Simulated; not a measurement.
# TiO2 (Anatase, I4_1/amd): modes against biaxial strain in the (001) plane, that of a and b, part 2 of 4

Aim: how do the optical modes of TiO2 (Anatase, I4_1/amd) shift and split under this strain?

DFT PBEsol, scalar-relativistic, plane waves, PAW; PAW set soft_1.

So far. Step 3 (Tight relaxation): The largest force component left is 0.0087 meV/Å and the pressure is 0.000 GPa, within the tolerances set. The cell now holds 11.32 Å³/atom.

**4. Zone-centre response at rest**

The modes at rest are the reference of the series, and the response to a field gives the dielectric tensor and the Born charges.

input.yaml

```yaml
crystal:
  lattice:
    - [-1.8848597827, 1.8848597827, 4.7778131732]
    - [1.8848597827, -1.8848597827, 4.7778131732]
    - [1.8848597827, 1.8848597827, -4.7778131732]
  atoms:
    - { symbol: O, position: [0.2074676804, 0.2074676804, 0.0] }
    - { symbol: O, position: [0.9574676804, 0.4574676804, 0.5] }
    - { symbol: O, position: [0.5425323196, 0.0425323196, 0.5] }
    - { symbol: O, position: [0.7925323196, 0.7925323196, 0.0] }
    - { symbol: Ti, position: [0.0, 0.0, 0.0] }
    - { symbol: Ti, position: [0.75, 0.25, 0.5] }
kpoints:
  mp_grid: { grid: [12, 12, 12] }
hamiltonian:
  xc: pbesol
  pseudopotentials: { kind: paw, paw: { folder: soft_1 }, xc_functional: pbe }
scf:
  occupations: { method: fixed }
output:
  eigenvalues: true
phonons:
  method: dfpt
  dielectric: true
  rigid_motions: translations
```

Started as:

```console
$ dft run input.yaml --threads 4 --pin off --max-ram 16384MiB --backend cpu --events-out ev --progress --plain --runs-dir out
```

Numbers of over 12 decimals in the logs are rounded to 6 here.

The log of the run:

```text
[...]
Crystal: 6 atoms, lattice volume = 67.896 Å³
Basis set: ecut = 420 eV, 1315 PW (Γ), exchange–correlation on 80×80×80 points (8 copies of the dense FFT grid, shifted against one another)
Bands: 30, of which v1, the nominal top of the filled ones, is band 24 counted from 1 (23 counted from 0)
Symmetry: 16 space group operations
k-points: 868 of 1728 (irreducible under 1 space group operation, time reversal used)
[...]
SCF iter   1: F=—  HF=-7200.092981 eV  |F-HF|=—  |Δ(HF+E_count)|=         —  Δρ=5.44e-2  dr2=2.17e0  ethr=3.10e-3  ⟨swp⟩=3.6  Hψ=84261  notcnv=0  defer=1514
[...]
SCF iter  10: F=-7199.752615 eV  HF=-7199.752615 eV  |F-HF|=1.82e-12  |Δ(HF+E_count)|=   1.65e-9  Δρ=3.00e-7  dr2=2.76e-11  ethr=1.00e-12  ⟨swp⟩=12.1  Hψ=152856  notcnv=0
SCF 1 converged in 10 iterations: F = -7199.752615 eV  dr2 = 2.76e-11
[...]
NSCF: frozen V_eff on 3 k-points
DFPT response loops at Γ: preconditioner auto → Resta (q_TF=auto, 2.575 Å⁻¹)  ε∞=5.3 (no band partly filled); β = 1.00, the filter's whole step (`scf.mixing.beta` (0.50) is not read by the response loops at its default; to damp them type it under 1.00, their step now; it binds the ground state too); Broyden in place of MSR1
── the response to a field inside a basis, on 12×12×12 k-points: an SCF that follows is theirs, and a resumed run solves both again ──
Bands: 25, of which v1, the nominal top of the filled ones, is band 24 counted from 1 (23 counted from 0)
k-points: 159 of 1728
[...]
Eigensolver: Dense (159 Hₖ)
SCF iter   1: F=—  HF=-7199.735595 eV  |F-HF|=—  |Δ(HF+E_count)|=         —  Δρ=2.69e-4  dr2=1.13e-5  ethr=1.00e-1
[...]
SCF iter   4: F=-7199.735600 eV  HF=-7199.735600 eV  |F-HF|=4.47e-8  |Δ(HF+E_count)|=   1.94e-6  Δρ=1.36e-5  dr2=5.75e-8  ethr=1.97e-8
SCF 1 converged in 4 iterations: F = -7199.735600 eV  dr2 = 5.75e-8
[...]
SCF converged after 10 iterations
Free energy (F): -7199.752615 eV
[...]
Internal energy: -7199.752615 eV  (E = F + TS)
E sigma→0 (E₀):  -7199.752615 eV
Fermi energy:    7.181370 eV
[...]
--- Band table (eV; the first three rows and the last of 868) ---
  k-point 0: bands = [... 20 lower, 6.4120, 6.4120, 6.7145, 6.7145, 9.2967, 10.0452, 11.2478, 11.2478, ... 2 higher]
  k-point 1: bands = [... 20 lower, 6.2668, 6.3556, 6.4224, 6.8141, 9.6198, 10.0941, 10.9224, 11.0964, ... 2 higher]
  k-point 2: bands = [... 20 lower, 5.8385, 5.9917, 6.5261, 6.9390, 10.1434, 10.2717, 10.4794, 10.9218, ... 2 higher]
  k-point 867: bands = [... 20 lower, 5.9172, 5.9172, 7.0751, 7.0751, 9.6575, 9.6575, 11.0016, 11.0016, ... 2 higher]
--- Phonons (Γ-DFPT): 5 representative perturbations + reference, on 868 of 1728 k-points (Σ response iterations 18) ---
  k mesh reduced under 1 symmetry operation, with k and −k counted as one. Each operation leaves every solved perturbation unchanged. A smaller set is not considered because the run solves the response to a homogeneous field
  ASR residual: 1.090e-4 → 0.000e0 eV/Å²; symmetrization residual: 2.786e-5 eV/Å²
  ASR residual per site (eV/Å²): 1.09e-4 1.09e-4 1.09e-4 1.09e-4 8.23e-5 8.23e-5
  Γ frequencies (cm⁻¹): 0.00 0.00 0.00 133.87 133.87 168.30 168.30 227.80 227.80 329.24 372.99 418.42 418.42 490.02 512.43 538.03 619.05 619.05
  ε∞ (high-frequency dielectric tensor):
        6.852343     0.000000     0.000000
        0.000000     6.852343    -0.000000
        0.000000    -0.000000     6.278798
  ε⁰ (static dielectric tensor: ions relaxed, cell fixed):
       61.271776     0.000000    -0.000000
        0.000000    61.271776     0.000000
       -0.000000     0.000000    29.170032
  ε⁰ − ε∞ (ionic part):
       54.419433     0.000000    -0.000000
        0.000000    54.419433     0.000000
       -0.000000     0.000000    22.891233
  softest optical mode at Γ: 133.87 cm⁻¹; the repairs (sum rule, projections) moved no ω² at Γ by more than (3.22 cm⁻¹)²
  Born effective charges Z* (e; rows j = field, columns β = displacement):
    site 0:
        -1.11182   -0.00000    0.00000
         0.00000   -5.43487    0.00000
         0.00000    0.00000   -2.86497
    site 1:
        -5.43487   -0.00000    0.00000
         0.00000   -1.11182    0.00000
         0.00000   -0.00000   -2.86497
    site 2:
        -1.11182   -0.00000    0.00000
        -0.00000   -5.43487   -0.00000
        -0.00000    0.00000   -2.86497
    site 3:
        -5.43487    0.00000   -0.00000
         0.00000   -1.11182    0.00000
        -0.00000    0.00000   -2.86497
    site 4:
         6.54668    0.00000   -0.00000
        -0.00000    6.54668    0.00000
         0.00000    0.00000    5.72994
    site 5:
         6.54668    0.00000    0.00000
        -0.00000    6.54668   -0.00000
         0.00000    0.00000    5.72994
  Z* charge neutrality: 4.985e-3 e pre-enforcement
  solved inside a basis spanned on kpoints, on 12×12×12 k-points, its susceptibility summed on 12×12×16: ε∞ is read to err by 2.1e-2, Z* by 2.2e-2 e (field_mesh: kpoints solves on kpoints); Z* is corrected for what the basis lacks
  optical modes at Γ without the LO–TO term, one row a degenerate level:
      ω (cm⁻¹)  modes    IR ((D/Å)²/amu)
        133.87      2             0.0000
        168.30      2             0.0000
        227.80      2           145.9468
        329.24      1            78.9931
        372.99      1             0.0000
        418.42      2           114.1872
        490.02      1             0.0000
        512.43      1             0.0000
        538.03      1             0.0000
        619.05      2             0.0000
  optical modes at Γ + LO–TO along q̂ = [1.0000, 0.0000, 0.0000]:
      ω (cm⁻¹)  modes    IR ((D/Å)²/amu)
        133.87      2             0.0000
        168.30      2             0.0000
        227.80      1            72.9734
[...]
optical modes at Γ + LO–TO along q̂ = [0.0000, 1.0000, 0.0000]:
      ω (cm⁻¹)  modes    IR ((D/Å)²/amu)
[...]
619.05      2             0.0000
        841.78      1           128.6742
  optical modes at Γ + LO–TO along q̂ = [0.0000, 0.0000, 1.0000]:
      ω (cm⁻¹)  modes    IR ((D/Å)²/amu)
        133.87      2             0.0000
        168.30      2             0.0000
        227.80      2           145.9468
        372.99      1             0.0000
        418.42      2           114.1872
        490.02      1             0.0000
        512.43      1             0.0000
        538.03      1             0.0000
        619.05      2             0.0000
        709.65      1            78.9931
```

The job ended after 11 min (4 threads of Arm Neoverse V1, shared host; peak memory 7.3 GiB; 43 min of CPU time).

The column dr2 measures how far the density is from self-consistency, as an energy; F and HF (Harris–Foulkes) agree once it is small.

Numbers from this step:

```
sum-rule residual before enforcement                    : 1.09e-4 eV/Å²
miss of the charge sum rule                             : 0.004985 e
estimated error of the dielectric tensor                : 0.02085
estimated error of the Born charges                     : 0.02167 e
point group                                             : 4/mmm
highest optical mode at the zone centre (no LO-TO term) : 619.0 cm⁻¹
lowest optical zone-centre mode                         : 133.9 cm⁻¹
mean high-frequency dielectric constant                 : 6.661
largest Born charge (third of the trace)                : 6.274 e
mean static dielectric constant                         : 50.57
top of the zone-centre spectrum with the field          : 841.8 cm⁻¹
```

Without the LO-TO term. Patterns of degenerate modes are one choice out of their space. The modes at Γ (shares of kinetic energy by element, %):

| mode | frequency (cm⁻¹) | symmetry | O % | Ti % |
| --- | --- | --- | --- | --- |
| 1 | 0.0 | acoustic | 40 | 60 |
| 2 | 0.0 | acoustic | 40 | 60 |
| 3 | 0.0 | acoustic | 40 | 60 |
| 4 | 133.9 | Eg | 1 | 99 |
| 5 | 133.9 | Eg | 1 | 99 |
| 6 | 168.3 | Eg | 100 | 0 |
| 7 | 168.3 | Eg | 100 | 0 |
| 8 | 227.8 | Eu | 62 | 38 |
| 9 | 227.8 | Eu | 62 | 38 |
| 10 | 329.2 | A2u | 60 | 40 |
| 11 | 373.0 | B1g | 0 | 100 |
| 12 | 418.4 | Eu | 98 | 2 |
| 13 | 418.4 | Eu | 98 | 2 |
| 14 | 490.0 | B1g | 100 | 0 |
| 15 | 512.4 | A1g | 100 | 0 |
| 16 | 538.0 | B2u | 100 | 0 |
| 17 | 619.0 | Eg | 100 | 0 |
| 18 | 619.0 | Eg | 100 | 0 |

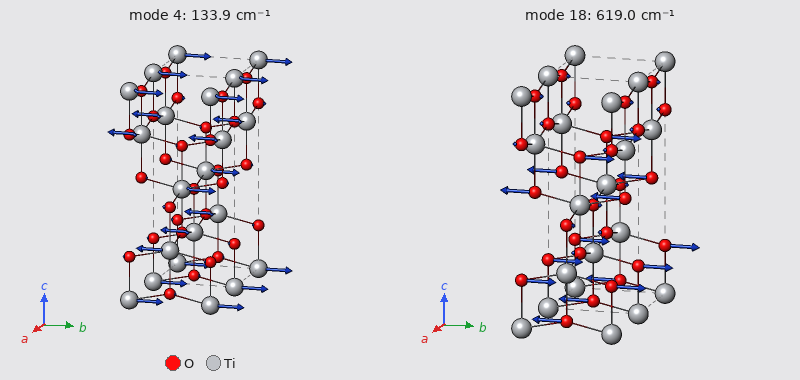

Displacement patterns of modes 4 and 18 at Γ; arrows are exaggerated. 2×1×1 conventional cells are drawn. Some periodic images of atoms are drawn too.

Optical modes at the zone centre, without and with the macroscopic field of the longitudinal modes; each column is sorted by frequency, so a row need not hold one and the same mode. Modes with and without the field, by row:

| rank among optical modes | no field (cm⁻¹) | q along (1, 0, 0) (cm⁻¹) | q along (0, 0, 1) (cm⁻¹) |
| --- | --- | --- | --- |
| 1 | 133.9 | 133.9 | 133.9 |
| 2 | 133.9 | 133.9 | 133.9 |
| 3 | 168.3 | 168.3 | 168.3 |
| 4 | 168.3 | 168.3 | 168.3 |
| 5 | 227.8 | 227.8 | 227.8 |
| 6 | 227.8 | 329.2 | 227.8 |
| 7 | 329.2 | 338.6 | 373 |
| 8 | 373 | 373 | 418.4 |
| 9 | 418.4 | 418.4 | 418.4 |
| 10 | 418.4 | 490 | 490 |
| 11 | 490 | 512.4 | 512.4 |
| 12 | 512.4 | 538 | 538 |
| 13 | 538 | 619 | 619 |
| 14 | 619 | 619 | 619 |
| 15 | 619 | 841.8 | 709.6 |

Born charge (rows field, columns displacement) (e), principal values of the symmetric part by kind of site:

| atom | atoms with these values | low | middle | high | mean |
| --- | --- | --- | --- | --- | --- |
| O1 | 4 | -5.43 | -2.87 | -1.11 | -3.14 |
| Ti5 | 2 | 5.73 | 6.55 | 6.55 | 6.27 |

In full for O1:

```
-1.11  0.00  0.00
 0.00 -5.43  0.00
 0.00  0.00 -2.87
```

High-frequency dielectric tensor:

```
6.85 0.00 0.00
0.00 6.85 0.00
0.00 0.00 6.28
```

Static dielectric tensor (ions relaxed, fixed cell):

```
61.27  0.00  0.00
 0.00 61.27  0.00
 0.00  0.00 29.17
```

Transverse modes. Lines of the infrared spectrum (strongest = 100):

| position (cm⁻¹) | label | relative intensity |
| --- | --- | --- |
| 134 | Eg | 0.0 |
| 168 | Eg | 0.0 |
| 228 | Eu | 100 |
| 329 | A2u | 54 |
| 373 | B1g | 0.0 |
| 418 | Eu | 78 |
| 490 | B1g | 0.0 |
| 512 | A1g | 0.0 |
| 538 | B2u | 0.0 |
| 619 | Eg | 0.0 |

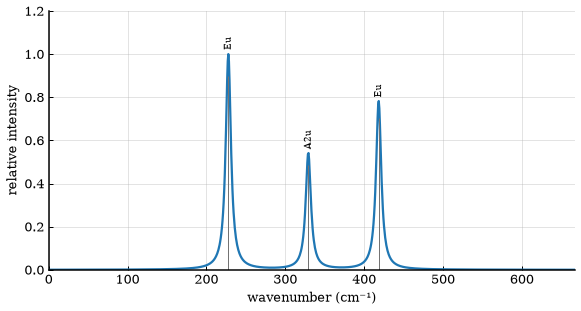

The infrared spectrum, broadened with Lorentzians of width 8 cm⁻¹; bars mark the lines.

Before it was imposed, the acoustic sum rule was missed by 1.1e-4 eV/Å² and the charge sum rule by 0.0050 e. Small misses are needed for a sound result but don't prove that mesh and cutoff are converged. The lowest optical mode is real, 134 cm⁻¹.

**5. A member of the series: biaxial strain of +4 % in the (001) plane, that of a and b**

The cell takes a biaxial strain of +4 % in the (001) plane, that of a and b. The strained lengths are held, while the rest of the cell and the atoms relax.

input.yaml

```yaml
crystal:
  lattice:
    - [-1.9602541739, 1.9602541739, 4.5902918534]
    - [1.9602541739, -1.9602541739, 4.5902918534]
    - [1.9602541739, 1.9602541739, -4.5902918534]
  atoms:
    - { symbol: O, position: [0.2125750769, 0.2125750769, 0.0] }
    - { symbol: O, position: [0.9625750769, 0.4625750769, 0.5] }
    - { symbol: O, position: [0.5374249231, 0.0374249231, 0.5] }
    - { symbol: O, position: [0.7874249231, 0.7874249231, 0.0] }
    - { symbol: Ti, position: [0.0, 0.0, 0.0] }
    - { symbol: Ti, position: [0.75, 0.25, 0.5] }
  conventional_axes: [[0, 1, 1], [1, 0, 1], [1, 1, 0]]
kpoints:
  mp_grid: { grid: [12, 12, 12] }
hamiltonian:
  xc: pbesol
  pseudopotentials: { kind: paw, paw: { folder: soft_1 }, xc_functional: pbe }
scf:
  occupations: { method: fixed }
output:
  forces: true
  stress: true
  eigenvalues: true
relax:
  adjacent_minimum: "off"
  f_tol: 0.001
  max_steps: 60
  cell: { stress_tol: 0.01, fix: [a, b, gamma] }
```

The log of the run:

```text
[...]
Crystal: 6 atoms, lattice volume = 70.555 Å³
Basis set: ecut = 420 eV, 1387 PW (Γ), exchange–correlation on 72×72×72 points (8 copies of the dense FFT grid, shifted against one another)
Bands: 30, of which v1, the nominal top of the filled ones, is band 24 counted from 1 (23 counted from 0)
Symmetry: 16 space group operations
[...]
k-points: 163 of 1728
[...]
cell:  # Å, volume = 69.8189 Å³
    - [-1.9602541739, 1.9602541739, 4.542431]
    - [1.9602541739, -1.9602541739, 4.542431]
    - [1.9602541739, 1.9602541739, -4.542431]
  atoms:
    - { symbol: O, position: [0.213820, 0.213820, 0] }
    - { symbol: O, position: [0.963820, 0.463820, 0.500000] }
    - { symbol: O, position: [0.536180, 0.036180, 0.500000] }
    - { symbol: O, position: [0.786180, 0.786180, 0] }
    - { symbol: Ti, position: [0, 0, 0] }
    - { symbol: Ti, position: [0.75, 0.250000, 0.5] }
[key lines of the parts left out:]
SCF converged after 7 iterations
Free energy (F): -7199.557315 eV
Fermi energy:    6.795491 eV
P = ⅓ Tr σ = -7.7578 GPa (-77.578 kbar)
```

It took 39 s on 4 threads; peak memory 0.59 GiB; 2.5 min of CPU time.

The steps of the relaxation:

| step | energy less that of the first step (eV) | largest force component (eV/Å) | pressure (GPa) | volume (Å³) |
| --- | --- | --- | --- | --- |
| 1 | 0.0000 | 0.0366 | -9.22 | 70.55 |
| 2 | -0.0050 | 0.0287 | -8.40 | 70.12 |
| 3 | -0.0065 | 0.0012 | -7.74 | 69.84 |
| 4 | -0.0065 | 0.0000 | -7.76 | 69.85 |
| 5* | -0.0048 | 0.0003 | -7.81 | 69.85 |
| 6 | -0.0049 | 0.0001 | -7.76 | 69.82 |
| 7* | -0.0049 | 0.0001 | -7.76 | 69.82 |

Relaxation steps marked * repeat the geometry before them on a plane-wave basis chosen anew for their cell, so energy and pressure can jump there.

Forces are held to the 16 operations that the run works with; a distortion that breaks them can't arise in this run.

| conventional cell, symmetrised | before | after | change |
| --- | --- | --- | --- |
| a (Å) | 3.921 | 3.921 | -0.0 % |
| b (Å) | 3.921 | 3.921 | -0.0 % |
| c (Å) | 9.181 | 9.085 | -1.0 % |
| volume (Å³/atom) | 11.76 | 11.64 | -1.0 % |

The atoms that moved most (Å, as changes of fractional coordinates times the final cell):

| atom | dx | dy | dz | length |
| --- | --- | --- | --- | --- |
| O2 | 0.000 | 0.000 | 0.011 | 0.011 |
| O3 | 0.000 | 0.000 | -0.011 | 0.011 |
| O1 | 0.000 | 0.000 | 0.011 | 0.011 |
| O4 | 0.000 | 0.000 | -0.011 | 0.011 |

The relaxed structure:

```xyz
6
Lattice="-1.9603 1.9603 4.5424 1.9603 -1.9603 4.5424 1.9603 1.9603 -4.5424" Properties=species:S:1:pos:R:3 pbc="T T T"
O     0.0000    0.0000    1.9425
O     0.0000    1.9603    4.2137
O     0.0000    1.9603    0.3287
O     0.0000    0.0000    7.1423
Ti    0.0000    0.0000    0.0000
Ti    0.0000    1.9603    2.2712
```

This step gave:

```yaml
pressure: -7.758 GPa
gap_on_the_k_mesh: 1.824 eV
volume_per_atom: 11.64 Å³
```

The largest force component left is 0.12 meV/Å.

(Part 2 of 4 ends here.)

[Logs are printed without paths, hosts, clocks, repeated set-up lines and the standing remarks that a program may print on its own settings, such as how far it seeks lower states.]

[Hosts, paths, dates, database ids (printed as entryN), source tags and the programs' standing remarks are cut or masked in the printed files.]
